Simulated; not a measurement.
**C5Si4: geometry relaxation (part 1 of 2)**

C5Si4, computed with RKS PBE0-D4/def2-SVP.

The geometry: GFN2-xTB start. Figures and captions count atoms from 1; the log counts them from 0 in places.

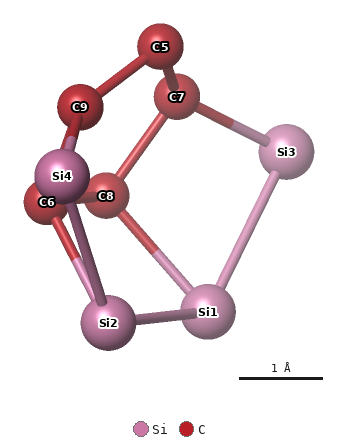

Figure 1. The input geometry (ball-and-stick view, seen at an oblique angle; atoms are numbered from 1 in the order of the input). Bond lengths as drawn: C–C 1.40 to 1.48 Å, C–Si 1.84 to 1.88 Å and Si–Si 2.35 to 2.43 Å.

### The input
```yaml
crystal:
  periodic: [false, false, false]
  atoms:
    - {symbol: Si, position_ang: [-1.746140, 0.346270, -1.045560]}
    - {symbol: Si, position_ang: [0.242480, 1.573230, -1.315970]}
    - {symbol: Si, position_ang: [-2.400890, -1.145790, 0.745630]}
    - {symbol: Si, position_ang: [2.156780, 1.715600, 0.172610]}
    - {symbol: C, position_ang: [0.503080, -0.483820, 1.499450]}
    - {symbol: C, position_ang: [0.810300, -0.136280, -0.791680]}
    - {symbol: C, position_ang: [-0.561760, -1.098630, 0.813180]}
    - {symbol: C, position_ang: [-0.375680, -0.864500, -0.631900]}
    - {symbol: C, position_ang: [1.371830, 0.093920, 0.554230]}
basis:
  gaussian: {orbitals: def2-SVP}
hamiltonian: {xc: pbe0, dispersion: d4}
scf: {lower_state_search: "off"}
output: {orbitals: {seedname: orbitals}}
relax: {f_tol: 0.02, max_steps: 100}
```

Hardware: 4 threads of Intel Xeon, 63 GiB of memory available, shared host.

Run as:
```bash
dft run in.yaml --threads 4 --pin off --events-out ev --progress --plain --max-ram 4787MiB
```

### Output
```
Functional definition: PBE0
  name "PBE0"
  cite "Adamo & Barone, J. Chem. Phys. 110, 6158 (1999) doi:10.1063/1.478522"
  cite "Perdew, Burke & Ernzerhof, Phys. Rev. Lett. 77, 3865 (1996) doi:10.1103/PhysRevLett.77.3865"
  parent pbe
  parameter a = 0.25
  parameter kappa = 0.804
  parameter beta = 0.06672455060314922
  exchange = (1 - a)*pbe_x(kappa = kappa, mu = beta*pi^2/3) + a*exact_x
  correlation = pbe_c(beta = beta)
these checks for a lower state are left out or cut short: stability, starts, cluster_reference, orbital_swaps, neighbouring_geometries, increment
1536 factors; integrals over basis functions are off by at most 2.8e-4 eV
mean field evaluation 1: about -36625.6524 eV, gradient 8.8e1 eV
mean field evaluation 2: about -36155.3138 eV, gradient 3.4e2 eV
mean field evaluation 4: about -36640.3209 eV, gradient 5.8e1 eV
mean field evaluation 8: about -36651.1356 eV, gradient 1.9e0 eV
mean field evaluation 16: about -36651.1724 eV, gradient 5.3e-3 eV
mean field -36651.17240985 eV, -1346.9057430052 hartree, gradient 5.0e-6 eV, S^2 0.000000; 0 other end points of the search recorded, 0 dependent functions left out
the calculation of the forces begins
reference -36651.17243708 eV, -1346.9057440057 hartree; 43, 43 occupied and 99, 99 virtual orbitals, 1536 factors
relax step   1: F+E_penalty+E_count = -36651.75982367 eV  Δ(F+E_penalty+E_count) = +0.000e0 eV  max|allowed force component| = 1.075e0 eV/Å  Δτ_max = 0.0000 Å  (25 SCF iters, accepted)
these checks for a lower state are left out or cut short: stability, starts, cluster_reference, orbital_swaps, neighbouring_geometries, increment
1536 factors; integrals over basis functions are off by at most 3.0e-4 eV
mean field evaluation 32: about -36651.3349 eV, gradient 1.7e-1 eV
mean field -36651.33548576 eV, -1346.9117359340 hartree, gradient 6.8e-6 eV, S^2 0.000000; 0 other end points of the search recorded, 0 dependent functions left out
[... from here on the field's lines of each further geometry are left out, up to the last ...]
relax step   2: F+E_penalty+E_count = -36651.92318226 eV  Δ(F+E_penalty+E_count) = -1.634e-1 eV  max|allowed force component| = 3.644e-1 eV/Å  Δτ_max = 0.0851 Å  (30 SCF iters, accepted)
relax step   3: F+E_penalty+E_count = -36651.99091121 eV  Δ(F+E_penalty+E_count) = -6.773e-2 eV  max|allowed force component| = 4.557e-1 eV/Å  Δτ_max = 0.0650 Å  (35 SCF iters, accepted)
relax step   4: F+E_penalty+E_count = -36652.14978044 eV  Δ(F+E_penalty+E_count) = -1.589e-1 eV  max|allowed force component| = 1.605e0 eV/Å  Δτ_max = 0.1952 Å  (38 SCF iters, accepted)
relax step   5: F+E_penalty+E_count = -36652.16402362 eV  Δ(F+E_penalty+E_count) = -1.424e-2 eV  max|allowed force component| = 4.218e0 eV/Å  Δτ_max = 0.2000 Å  (32 SCF iters, accepted)
relax step   6: F+E_penalty+E_count = -36652.56079573 eV  Δ(F+E_penalty+E_count) = -3.968e-1 eV  max|allowed force component| = 3.103e0 eV/Å  Δτ_max = 0.1920 Å  (32 SCF iters, accepted)
relax step   7: F+E_penalty+E_count = -36652.74954574 eV  Δ(F+E_penalty+E_count) = -1.888e-1 eV  max|allowed force component| = 1.269e0 eV/Å  Δτ_max = 0.1163 Å  (27 SCF iters, accepted)
relax step   8: F+E_penalty+E_count = -36652.85167496 eV  Δ(F+E_penalty+E_count) = -1.021e-1 eV  max|allowed force component| = 6.017e-1 eV/Å  Δτ_max = 0.1997 Å  (31 SCF iters, accepted)
relax step   9: F+E_penalty+E_count = -36652.94177965 eV  Δ(F+E_penalty+E_count) = -9.010e-2 eV  max|allowed force component| = 6.232e-1 eV/Å  Δτ_max = 0.1024 Å  (25 SCF iters, accepted)
relax step  10: F+E_penalty+E_count = -36653.18084145 eV  Δ(F+E_penalty+E_count) = -2.391e-1 eV  max|allowed force component| = 9.799e-1 eV/Å  Δτ_max = 0.1951 Å  (31 SCF iters, accepted)
relax step  11: F+E_penalty+E_count = -36653.52340410 eV  Δ(F+E_penalty+E_count) = -3.426e-1 eV  max|allowed force component| = 1.086e0 eV/Å  Δτ_max = 0.1955 Å  (32 SCF iters, accepted)
relax step  12: F+E_penalty+E_count = -36653.91701568 eV  Δ(F+E_penalty+E_count) = -3.936e-1 eV  max|allowed force component| = 1.282e0 eV/Å  Δτ_max = 0.1952 Å  (31 SCF iters, accepted)
relax step  13: F+E_penalty+E_count = -36654.27511595 eV  Δ(F+E_penalty+E_count) = -3.581e-1 eV  max|allowed force component| = 8.392e-1 eV/Å  Δτ_max = 0.1952 Å  (30 SCF iters, accepted)
relax step  14: F+E_penalty+E_count = -36654.48590828 eV  Δ(F+E_penalty+E_count) = -2.108e-1 eV  max|allowed force component| = 7.425e-1 eV/Å  Δτ_max = 0.1993 Å  (29 SCF iters, accepted)
relax step  15: F+E_penalty+E_count = -36654.62472506 eV  Δ(F+E_penalty+E_count) = -1.388e-1 eV  max|allowed force component| = 8.293e-1 eV/Å  Δτ_max = 0.1939 Å  (28 SCF iters, accepted)
relax step  16: F+E_penalty+E_count = -36654.76462191 eV  Δ(F+E_penalty+E_count) = -1.399e-1 eV  max|allowed force component| = 6.678e-1 eV/Å  Δτ_max = 0.2000 Å  (29 SCF iters, accepted)
relax step  17: F+E_penalty+E_count = -36654.84873207 eV  Δ(F+E_penalty+E_count) = -8.411e-2 eV  max|allowed force component| = 5.868e-1 eV/Å  Δτ_max = 0.1957 Å  (27 SCF iters, accepted)
relax step  18: F+E_penalty+E_count = -36654.88630048 eV  Δ(F+E_penalty+E_count) = -3.757e-2 eV  max|allowed force component| = 4.097e-1 eV/Å  Δτ_max = 0.2000 Å  (30 SCF iters, accepted)
relax step  19: F+E_penalty+E_count = -36654.93576467 eV  Δ(F+E_penalty+E_count) = -4.946e-2 eV  max|allowed force component| = 3.331e-1 eV/Å  Δτ_max = 0.1007 Å  (24 SCF iters, accepted)
relax step  20: F+E_penalty+E_count = -36654.89828083 eV  Δ(F+E_penalty+E_count) = +3.748e-2 eV  max|allowed force component| = 6.455e-1 eV/Å  Δτ_max = 0.2000 Å  (29 SCF iters, rejected (line search))
relax step  21: F+E_penalty+E_count = -36654.95451906 eV  Δ(F+E_penalty+E_count) = -1.875e-2 eV  max|allowed force component| = 8.687e-2 eV/Å  Δτ_max = 0.0827 Å  (24 SCF iters, accepted)
relax step  22: F+E_penalty+E_count = -36654.95387195 eV  Δ(F+E_penalty+E_count) = +6.471e-4 eV  max|allowed force component| = 1.632e-1 eV/Å  Δτ_max = 0.1000 Å  (23 SCF iters, rejected (line search))
relax step  23: F+E_penalty+E_count = -36654.95925361 eV  Δ(F+E_penalty+E_count) = -4.735e-3 eV  max|allowed force component| = 5.790e-2 eV/Å  Δτ_max = 0.0488 Å  (25 SCF iters, accepted)
relax step  24: F+E_penalty+E_count = -36654.96163044 eV  Δ(F+E_penalty+E_count) = -2.377e-3 eV  max|allowed force component| = 4.203e-2 eV/Å  Δτ_max = 0.0500 Å  (24 SCF iters, accepted)
relax step  25: F+E_penalty+E_count = -36654.96375903 eV  Δ(F+E_penalty+E_count) = -2.129e-3 eV  max|allowed force component| = 7.403e-2 eV/Å  Δτ_max = 0.0729 Å  (25 SCF iters, accepted)
relax step  26: F+E_penalty+E_count = -36654.96114756 eV  Δ(F+E_penalty+E_count) = +2.611e-3 eV  max|allowed force component| = 1.953e-1 eV/Å  Δτ_max = 0.0386 Å  (25 SCF iters, rejected (line search))
relax step  27: F+E_penalty+E_count = -36654.96493753 eV  Δ(F+E_penalty+E_count) = -1.179e-3 eV  max|allowed force component| = 3.960e-2 eV/Å  Δτ_max = 0.0193 Å  (25 SCF iters, accepted)
the calculation of the forces begins
reference -36654.42122352 eV, -1347.0251347052 hartree; 43, 43 occupied and 99, 99 virtual orbitals, 1532 factors
relax step  28: F+E_penalty+E_count = -36654.96350512 eV  Δ(F+E_penalty+E_count) = +1.432e-3 eV  max|allowed force component| = 1.210e-1 eV/Å  Δτ_max = 0.0295 Å  (25 SCF iters, rejected (line search))
these checks for a lower state are left out or cut short: stability, starts, cluster_reference, orbital_swaps, neighbouring_geometries, increment
1532 factors; integrals over basis functions are off by at most 4.3e-4 eV
mean field -36654.42242727 eV, -1347.0251789425 hartree, gradient 2.1e-6 eV, S^2 0.000000; 0 other end points of the search recorded, 0 dependent functions left out
the calculation of the forces begins
reference -36654.42245772 eV, -1347.0251800613 hartree; 43, 43 occupied and 99, 99 virtual orbitals, 1532 factors
relax step  29: F+E_penalty+E_count = -36654.96524632 eV  Δ(F+E_penalty+E_count) = -3.088e-4 eV  max|allowed force component| = 1.292e-2 eV/Å  Δτ_max = 0.0147 Å  (25 SCF iters, accepted)
```

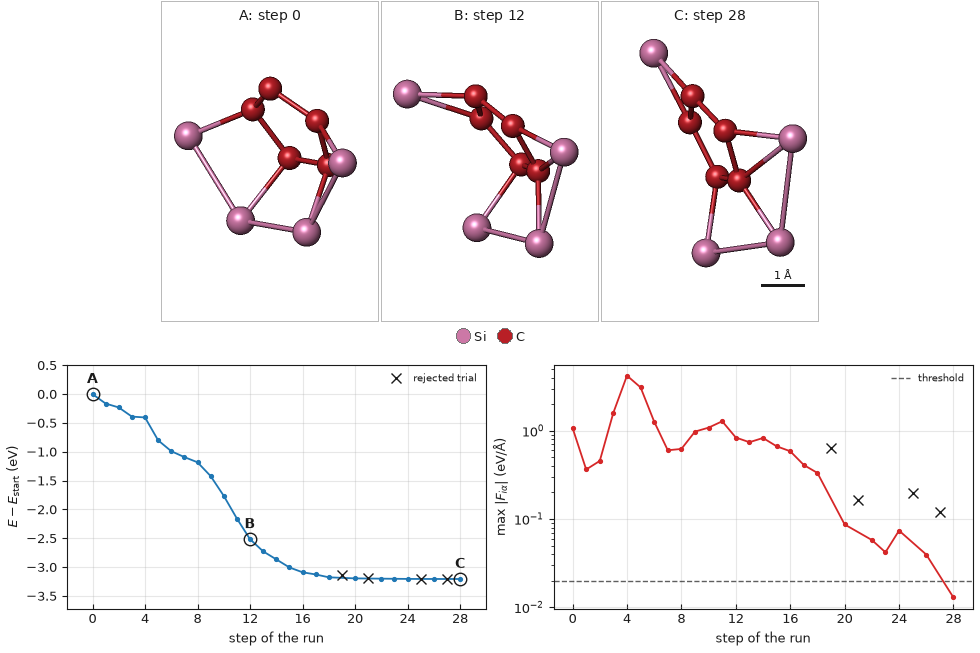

Figure 2. Frames of the relaxation (ball-and-stick view, seen at a tilt) above the curves, on which the letters mark them (the first geometry is step 0 here and step 1 in the log).

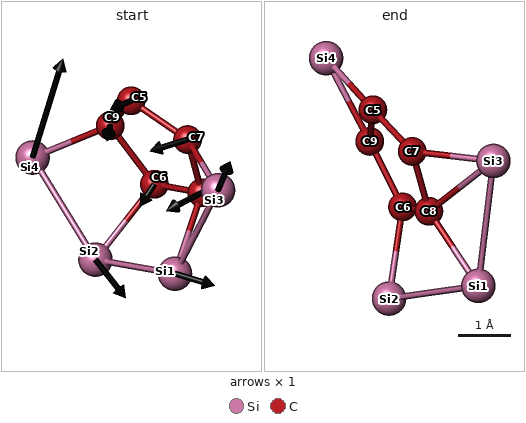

Figure 3. Before (left) and after (right) the relaxation, at one scale (ball-and-stick view, seen at a tilt). The black arrows give the displacements, at true length. Over 28 geometry steps the energy falls by 3.205 eV. Largest force component: 1.1 eV/Å at the start, 0.013 eV/Å at the end. The line search rejected the trial steps at points 19, 21, 25, 27 (counted from 0) and went back. The atom that moves furthest after the best rigid fit is Si4 (2.10 Å). By element the largest moves are Si 2.10 Å, C 0.86 Å. Among the contacts that change: Si2–Si4 2.429 → 4.854 Å, Si4–C5 3.055 → 1.835 Å, Si1–Si2 2.352 → 2.650 Å, Si1–Si3 2.421 → 2.639 Å. New bonds form: Si4–C5 (3.05 → 1.83 Å). Bonds break: Si2–Si4 (2.43 → 4.85 Å). Among the angles that change: Si4–C9–C6 96.3° → 176.4°, Si4–C9–C5 139.8° → 67.2°, Si2–C6–C9 103.2° → 145.1°. (Atoms are counted from 1 in the order of the input.)

```
Total energy: -36654.96527677 eV, -1347.0451282934 hartree
Atom 0 at    -2.148094    -0.347148    -1.507976 Å, force     0.007242    -0.001736     0.002390 eV/Å
Atom 1 at    -0.044930     1.035259    -2.336755 Å, force    -0.010032     0.005900    -0.005541 eV/Å
Atom 2 at    -1.954547    -1.372300     0.916235 Å, force     0.002989     0.003699     0.000191 eV/Å
Atom 3 at     2.484133     0.414690     1.759763 Å, force    -0.003467     0.002655    -0.004839 eV/Å
Atom 4 at     0.711733     0.142984     1.371081 Å, force    -0.008836     0.001386    -0.002702 eV/Å
Atom 5 at     0.700573     0.125346    -0.961485 Å, force     0.010544     0.000841     0.002257 eV/Å
Atom 6 at    -0.645382    -0.121517     0.995505 Å, force    -0.011148    -0.003635     0.003333 eV/Å
Atom 7 at    -0.624586    -0.107071    -0.444816 Å, force     0.003478     0.003808     0.005366 eV/Å
Atom 8 at     1.521099     0.229756     0.208438 Å, force     0.009229    -0.012917    -0.000455 eV/Å
Dipole moment:    -0.177937    -0.026359    -0.129949 e Å
Checks for a lower state left out: stability, starts, cluster_reference, orbital_swaps, neighbouring_geometries, increment
```

Time and hardware: the PBE0-D4/def2-SVP relaxation behind this (9 atoms in its input) needed 83 s of wall time on 4 threads of Intel Xeon Platinum 8488C. The machine was shared, and the program was a development build.
